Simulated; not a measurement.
## Two runs on LaRh$_{2}$B$_{2}$C

System: LaRh$_{2}$B$_{2}$C (I4/mmm, 6 atoms in the cell).
Method of the first run: DFT PBE, spin-orbit coupling, plane waves, PAW.

The structure derives from a Materials Project entry. Text and figures count atoms from 1; the logs count them from 0 in places.

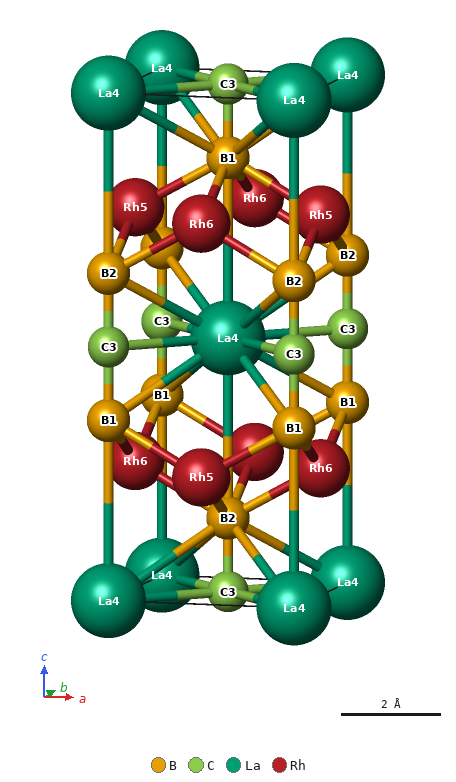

The input geometry (ball-and-stick view of the cell 2 times as large as that of the calculation, set on its symmetry axes, seen slightly off an axis; atoms are numbered from 1 in the order of the input).

### Input, the first run
```yaml
crystal:
  lattice:
    - [-1.9522369069, 1.9522369069, 5.1798777529]
    - [1.9522369069, -1.9522369069, 5.1798777529]
    - [1.9522369069, 1.9522369069, -5.1798777529]
  atoms:
    - { symbol: B, position: [0.355029, 0.355029, 0.0] }
    - { symbol: B, position: [0.644971, 0.644971, 0.0] }
    - { symbol: C, position: [0.5, 0.5, 0.0] }
    - { symbol: La, position: [0.0, 0.0, 0.0] }
    - { symbol: Rh, position: [0.25, 0.75, 0.5] }
    - { symbol: Rh, position: [0.75, 0.25, 0.5] }
basis:
  ecutwfc: 420
  ecutrho_ratio: 4
kpoints:
  mp_grid: { grid: [6, 6, 6] }
hamiltonian:
  xc: pbe
scf:
  occupations: { method: gaussian, width: 0.05 }
output:
  forces: true
  stress: true
  eigenvalues: true
  populations: true
  hubbard: { sites: [{ species: La, l: f }] }
  topological_invariants: true
magnetization:
  noncollinear: true
  spin_orbit: true
```

Command:
```bash
dft run input.yaml --threads 8 --pin off --max-ram 15360MiB --backend cpu --events-out ev --progress --plain --runs-dir out
```

Hardware: 8 threads of Intel Xeon @ 2.50GHz (Skylake/Cascade Lake), 189 GiB of memory available, shared host.

### Output, shortened to warnings, some set-up lines, iterations and results (the first run)
```
Basis set: ecut = 420 eV, 1581 PW (Γ), FFT grids on a1+a3, a2+a3, a3, exchange–correlation on 54×54×80 points (8 copies of the dense FFT grid, shifted against one another)
Symmetry: 16 space group operations + 16 with time reversal
k-points: 30 of 216
Initial density: superposition of atomic densities (chi_scale 0.1, normalization cell, long waves kept (reshape's long-wave potential 0.00 eV rms))
[...]
SCF iter   1: F=—  HF=-19645.275005 eV  |F-HF|=—  |Δ(HF+E_count)|=         —  Δρ=3.50e-1  dr2=2.15e2  dr2_m=0.00e0 (ungated)  ethr=3.10e-3  |M|=0.00e0 ∫|m|=0.00e0 μB  …
SCF iter   2: F=—  HF=-19632.262218 eV  |F-HF|=—  |Δ(HF+E_count)|=    1.30e1  Δρ=7.08e-2  dr2=4.64e0  dr2_m=0.00e0 (ungated)  ethr=3.10e-3  |M|=0.00e0 ∫|m|=0.00e0 μB  …
SCF iter   3: F=—  HF=-19631.689635 eV  |F-HF|=—  |Δ(HF+E_count)|=   5.73e-1  Δρ=5.11e-2  dr2=2.24e0  dr2_m=0.00e0 (ungated)  ethr=3.10e-3  |M|=0.00e0 ∫|m|=0.00e0 μB  …
SCF iter   4: F=—  HF=-19631.104666 eV  |F-HF|=—  |Δ(HF+E_count)|=   5.85e-1  Δρ=9.01e-3  dr2=4.44e-2  dr2_m=0.00e0 (ungated)  ethr=3.10e-3  |M|=0.00e0 ∫|m|=0.00e0 μB  …
SCF iter   5: F=—  HF=-19631.095007 eV  |F-HF|=—  |Δ(HF+E_count)|=   9.66e-3  Δρ=2.51e-3  dr2=8.23e-3  dr2_m=0.00e0 (ungated)  ethr=8.07e-5  |M|=0.00e0 ∫|m|=0.00e0 μB  …
SCF iter   6: F=—  HF=-19631.094764 eV  |F-HF|=—  |Δ(HF+E_count)|=   2.44e-4  Δρ=1.32e-3  dr2=2.68e-3  dr2_m=0.00e0 (ungated)  ethr=1.50e-5  |M|=0.00e0 ∫|m|=0.00e0 μB  …
SCF iter   7: F=—  HF=-19631.094319 eV  |F-HF|=—  |Δ(HF+E_count)|=   4.44e-4  Δρ=5.53e-4  dr2=5.76e-4  dr2_m=0.00e0 (ungated)  ethr=4.86e-6  |M|=0.00e0 ∫|m|=0.00e0 μB  …
SCF iter   8: F=—  HF=-19631.094231 eV  |F-HF|=—  |Δ(HF+E_count)|=   8.83e-5  Δρ=2.08e-4  dr2=8.77e-5  dr2_m=0.00e0 (ungated)  ethr=1.05e-6  |M|=0.00e0 ∫|m|=0.00e0 μB  …
SCF iter   9: F=—  HF=-19631.094211 eV  |F-HF|=—  |Δ(HF+E_count)|=   1.97e-5  Δρ=7.07e-5  dr2=1.04e-5  dr2_m=0.00e0 (ungated)  ethr=1.59e-7  |M|=0.00e0 ∫|m|=0.00e0 μB  …
SCF iter  10: F=—  HF=-19631.094210 eV  |F-HF|=—  |Δ(HF+E_count)|=   1.67e-6  Δρ=1.55e-5  dr2=1.92e-7  dr2_m=0.00e0 (ungated)  ethr=1.89e-8  |M|=0.00e0 ∫|m|=0.00e0 μB  …
SCF iter  11: F=-19631.094210 eV  HF=-19631.094210 eV  |F-HF|=2.41e-9  |Δ(HF+E_count)|=   4.06e-8  Δρ=2.28e-6  dr2=4.47e-9  dr2_m=0.00e0 (ungated)  ethr=1.82e-10  |M|=0.00e0 …
SCF 1 converged in 11 iterations: F = -19631.094210 eV  dr2 = 4.47e-9
SCF converged after 11 iterations
Magnetization: |M| = 0.0000 μB,  M = (+0.0000, +0.0000, +0.0000) μB
Absolute magnetization: 0.0000 μB (∫|m|)
  site 0: m = (+0.0000, +0.0000, +0.0000) μB, |m| = 0.0000 μB  (R = 0.62 Å)
  site 1: m = (+0.0000, +0.0000, +0.0000) μB, |m| = 0.0000 μB  (R = 0.62 Å)
  site 2: m = (+0.0000, +0.0000, +0.0000) μB, |m| = 0.0000 μB  (R = 0.62 Å)
  site 3: m = (+0.0000, +0.0000, +0.0000) μB, |m| = 0.0000 μB  (R = 1.14 Å)
  site 4: m = (+0.0000, +0.0000, +0.0000) μB, |m| = 0.0000 μB  (R = 0.92 Å)
  site 5: m = (+0.0000, +0.0000, +0.0000) μB, |m| = 0.0000 μB  (R = 0.92 Å)
Free energy (F): -19631.094210 eV
Harris-Foulkes:  -19631.094210 eV  (|F-HF|=2.41e-9)
Internal energy: -19631.091754 eV  (E = F + TS)
E sigma→0 (E₀):  -19631.092982 eV
Entropy (-TS):   -0.002456 eV (-0.409 meV/atom)
Fermi energy:    15.150439 eV
--- Per-component energies (eV) ---
  E_band       = -300.966788
  E_kinetic    = 1526.467267
  E_local      = -5128.650649  (includes V_loc(G=0)·N_el)
  E_nonlocal   = 854.415703
  E_hartree    = 1954.193556
  E_xc         = -696.707832
  E_vxc        = -842.217351  (∫ρ·V_xc dr)
  E_paw        = -12855.365694  (= ΣΔE_a)
  E_vpaw       = -619.366434  (= ΣTr[D̂ρ^β])
  E_aug_tail   = 0.001717  (compensation charges beyond the density's cutoff)
  E_ewald      = -5285.445822
  E_smearing   = -0.002456  (= −TS)
  E_closure    = 0.000000  (closes the sum)
  Σ components = -19631.094210   (vs F -19631.094210, Δ=0.00e0)
--- Forces (eV/Å), atoms counted from 1 ---
  atom   1  B      0.00000000    -0.00000000    -0.12477213
  atom   2  B     -0.00000000     0.00000000     0.12477213
  atom   3  C      0.00000000     0.00000000     0.00000000
  atom   4  La     0.00000000    -0.00000000    -0.00000000
  atom   5  Rh    -0.00000000     0.00000000     0.00000000
  atom   6  Rh    -0.00000000    -0.00000000    -0.00000000
  max |Σ_I F_I| component: 1.73e-18 eV/Å
--- Stress (GPa, compression-positive) ---
       -1.212668      -0.000000       0.000000
       -0.000000      -1.212668      -0.000000
        0.000000      -0.000000      -0.645251
  P = ⅓ Tr σ = -1.0235 GPa (-10.235 kbar)
--- Löwdin populations: 6 sites ---
  site symbol       q [e]
     0      B      3.4136
     1      B      3.4136
     2      C      4.3674
     3     La     10.3838
     4     Rh     16.6289
     5     Rh     16.6289
  spilling = 0.002979 (of n_electrons = 55.000000)
--- Occupation matrices: 1 shell (Löwdin-built; ε = 2.00e-2, provisional) ---
  La3 f_4F: site group D4h (4/mmm)
  La3 f_4F spinor Tr n = 0.2433  λ = 0.011 0.011 0.012 0.012 0.013 0.013 0.013 0.013 0.017 0.017 0.028 0.028 0.028 0.028  [14× z3 0.14 E3/2u(0.57)]
[...]
```

For the second run the input was changed thus:
```diff
-    - [-1.9522369069, 1.9522369069, 5.1798777529]
-    - [1.9522369069, -1.9522369069, 5.1798777529]
-    - [1.9522369069, 1.9522369069, -5.1798777529]
+    - [-1.9842464798, 1.9842464798, 5.2648088768]
+    - [1.9842464798, -1.9842464798, 5.2648088768]
+    - [1.9842464798, 1.9842464798, -5.2648088768]
```

Predict how the results change.

With the same functional and potentials, the second run lies 21.8 meV per atom higher. The pressure goes from −1.02 to −9.22 GPa. The volume per atom goes from 13.16 to 13.82 Å³. The cell is scaled evenly with the atoms at fixed fractional positions, so −ΔP/Δ ln V estimates the bulk modulus midway between the two volumes: about 170 GPa. The number of SCF iterations is the same. The plane waves at Γ go from 1581 to 1621.

### Output, shortened to warnings, some set-up lines, iterations and results (the second run)
```
Basis set: ecut = 420 eV, 1621 PW (Γ), FFT grids on a1+a3, a2+a3, a3, exchange–correlation on 54×54×80 points (8 copies of the dense FFT grid, shifted against one another)
Symmetry: 16 space group operations + 16 with time reversal
k-points: 30 of 216
Initial density: superposition of atomic densities (chi_scale 0.1, normalization cell, long waves kept (reshape's long-wave potential 0.00 eV rms))
[...]
SCF iter   1: F=—  HF=-19645.175071 eV  |F-HF|=—  |Δ(HF+E_count)|=         —  Δρ=3.74e-1  dr2=2.60e2  dr2_m=0.00e0 (ungated)  ethr=3.10e-3  |M|=0.00e0 ∫|m|=0.00e0 μB  …
SCF iter   2: F=—  HF=-19632.674301 eV  |F-HF|=—  |Δ(HF+E_count)|=    1.25e1  Δρ=8.12e-2  dr2=5.91e0  dr2_m=0.00e0 (ungated)  ethr=3.10e-3  |M|=0.00e0 ∫|m|=0.00e0 μB  …
SCF iter   3: F=—  HF=-19631.899544 eV  |F-HF|=—  |Δ(HF+E_count)|=   7.75e-1  Δρ=5.79e-2  dr2=2.97e0  dr2_m=0.00e0 (ungated)  ethr=3.10e-3  |M|=0.00e0 ∫|m|=0.00e0 μB  …
SCF iter   4: F=—  HF=-19630.966270 eV  |F-HF|=—  |Δ(HF+E_count)|=   9.33e-1  Δρ=9.37e-3  dr2=3.92e-2  dr2_m=0.00e0 (ungated)  ethr=3.10e-3  |M|=0.00e0 ∫|m|=0.00e0 μB  …
SCF iter   5: F=—  HF=-19630.965221 eV  |F-HF|=—  |Δ(HF+E_count)|=   1.05e-3  Δρ=4.14e-3  dr2=1.68e-2  dr2_m=0.00e0 (ungated)  ethr=7.12e-5  |M|=0.00e0 ∫|m|=0.00e0 μB  …
SCF iter   6: F=—  HF=-19630.964547 eV  |F-HF|=—  |Δ(HF+E_count)|=   6.73e-4  Δρ=1.74e-3  dr2=5.11e-3  dr2_m=0.00e0 (ungated)  ethr=3.06e-5  |M|=0.00e0 ∫|m|=0.00e0 μB  …
SCF iter   7: F=—  HF=-19630.963702 eV  |F-HF|=—  |Δ(HF+E_count)|=   8.45e-4  Δρ=7.12e-4  dr2=9.24e-4  dr2_m=0.00e0 (ungated)  ethr=9.29e-6  |M|=0.00e0 ∫|m|=0.00e0 μB  …
SCF iter   8: F=—  HF=-19630.963544 eV  |F-HF|=—  |Δ(HF+E_count)|=   1.58e-4  Δρ=3.33e-4  dr2=2.34e-4  dr2_m=0.00e0 (ungated)  ethr=1.68e-6  |M|=0.00e0 ∫|m|=0.00e0 μB  …
SCF iter   9: F=—  HF=-19630.963496 eV  |F-HF|=—  |Δ(HF+E_count)|=   4.87e-5  Δρ=1.21e-4  dr2=3.14e-5  dr2_m=0.00e0 (ungated)  ethr=4.26e-7  |M|=0.00e0 ∫|m|=0.00e0 μB  …
SCF iter  10: F=—  HF=-19630.963490 eV  |F-HF|=—  |Δ(HF+E_count)|=   5.38e-6  Δρ=2.01e-5  dr2=2.95e-7  dr2_m=0.00e0 (ungated)  ethr=5.71e-8  |M|=0.00e0 ∫|m|=0.00e0 μB  …
SCF iter  11: F=-19630.963490 eV  HF=-19630.963490 eV  |F-HF|=1.10e-9  |Δ(HF+E_count)|=   5.04e-8  Δρ=3.55e-6  dr2=7.72e-9  dr2_m=0.00e0 (ungated)  ethr=1.82e-10  |M|=0.00e0 …
SCF 1 converged in 11 iterations: F = -19630.963490 eV  dr2 = 7.72e-9
SCF converged after 11 iterations
Magnetization: |M| = 0.0000 μB,  M = (+0.0000, +0.0000, +0.0000) μB
Absolute magnetization: 0.0000 μB (∫|m|)
  site 0: m = (+0.0000, +0.0000, +0.0000) μB, |m| = 0.0000 μB  (R = 0.63 Å)
  site 1: m = (+0.0000, +0.0000, +0.0000) μB, |m| = 0.0000 μB  (R = 0.63 Å)
  site 2: m = (+0.0000, +0.0000, +0.0000) μB, |m| = 0.0000 μB  (R = 0.63 Å)
  site 3: m = (+0.0000, +0.0000, +0.0000) μB, |m| = 0.0000 μB  (R = 1.16 Å)
  site 4: m = (+0.0000, +0.0000, +0.0000) μB, |m| = 0.0000 μB  (R = 0.94 Å)
  site 5: m = (+0.0000, +0.0000, +0.0000) μB, |m| = 0.0000 μB  (R = 0.94 Å)
Free energy (F): -19630.963490 eV
Harris-Foulkes:  -19630.963490 eV  (|F-HF|=1.10e-9)
Internal energy: -19630.961120 eV  (E = F + TS)
E sigma→0 (E₀):  -19630.962305 eV
Entropy (-TS):   -0.002370 eV (-0.395 meV/atom)
Fermi energy:    14.259847 eV
--- Per-component energies (eV) ---
  E_band       = -344.699342
  E_kinetic    = 1518.599048
  E_local      = -5249.112984  (includes V_loc(G=0)·N_el)
  E_nonlocal   = 853.978341
  E_hartree    = 1994.650669
  E_xc         = -693.874376
  E_vxc        = -838.417898  (∫ρ·V_xc dr)
  E_paw        = -12855.021850  (= ΣΔE_a)
  E_vpaw       = -619.048376  (= ΣTr[D̂ρ^β])
  E_aug_tail   = 0.001819  (compensation charges beyond the density's cutoff)
  E_ewald      = -5200.181786
  E_smearing   = -0.002370  (= −TS)
  E_closure    = -0.000000  (closes the sum)
  Σ components = -19630.963490   (vs F -19630.963490, Δ=0.00e0)
--- Forces (eV/Å), atoms counted from 1 ---
  atom   1  B      0.00000000    -0.00000000     0.14173762
  atom   2  B      0.00000000    -0.00000000    -0.14173762
  atom   3  C     -0.00000000     0.00000000     0.00000000
  atom   4  La     0.00000000     0.00000000     0.00000000
  atom   5  Rh    -0.00000000     0.00000000     0.00000000
  atom   6  Rh     0.00000000     0.00000000     0.00000000
  max |Σ_I F_I| component: 1.30e-17 eV/Å
--- Stress (GPa, compression-positive) ---
       -8.938271       0.000000       0.000000
        0.000000      -8.938271       0.000000
        0.000000      -0.000000      -9.777165
  P = ⅓ Tr σ = -9.2179 GPa (-92.179 kbar)
--- Löwdin populations: 6 sites ---
  site symbol       q [e]
     0      B      3.4145
     1      B      3.4145
     2      C      4.3797
     3     La     10.3299
     4     Rh     16.6482
     5     Rh     16.6482
  spilling = 0.002997 (of n_electrons = 55.000000)
--- Occupation matrices: 1 shell (Löwdin-built; ε = 2.00e-2, provisional) ---
  La3 f_4F: site group D4h (4/mmm)
  La3 f_4F spinor Tr n = 0.2310  λ = 0.010 0.010 0.012 0.012 0.012 0.012 0.012 0.012 0.016 0.016 0.026 0.026 0.027 0.027  [14× z3 0.14 E3/2u(0.57)]
[...]
```

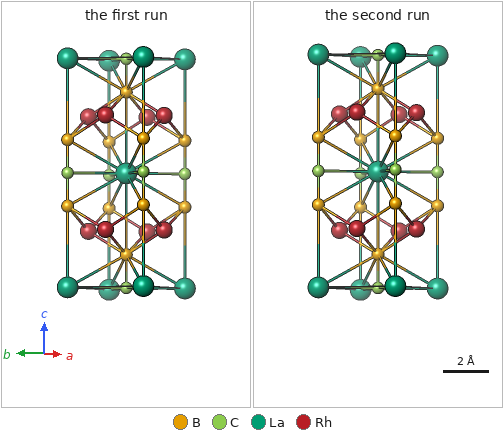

The two input geometries at one scale (ball-and-stick view of the cell 2 times as large as that of the calculation, set on its symmetry axes, seen at an oblique angle). The atoms keep their places relative to the cell (all moves are under 0.005 Å). The volume changes by +5.0 %, with a = b 3.904 → 3.968 Å (+1.6 %), c 10.360 → 10.530 Å (+1.6 %). Among the contacts that change: B–La 3.678 → 3.738 Å, B–La 3.143 → 3.194 Å, C–La 2.761 → 2.806 Å, B–Rh 2.235 → 2.272 Å.

### The two runs side by side

| quantity | the first run | the second run |
| --- | --- | --- |
| outcome | converged | converged |
| free energy per atom (eV) | −3271.8490 | −3271.8272 |
| energy per atom, smearing taken to zero (eV) | −3271.8488 | −3271.8271 |
| gap on the mesh (eV) | 0.00 | 0.00 |
| net moment of the cell (μB) | 0.00 | 0.00 |
| absolute moment of the cell (μB) | 0.00 | 0.00 |
| pressure (GPa) | −1.02 | −9.22 |
| volume per atom (Å³) | 13.16 | 13.82 |
| largest force (eV/Å) | 0.125 | 0.142 |
| SCF iterations | 11 | 11 |
| irreducible k-points | 30 | 30 |
| plane waves at Γ | 1581 | 1621 |
| wall time (shared host) | 23 s | 23 s |

For the second run: The cell is under a tension of 9.2 GPa at this level, so it is not at its equilibrium volume.
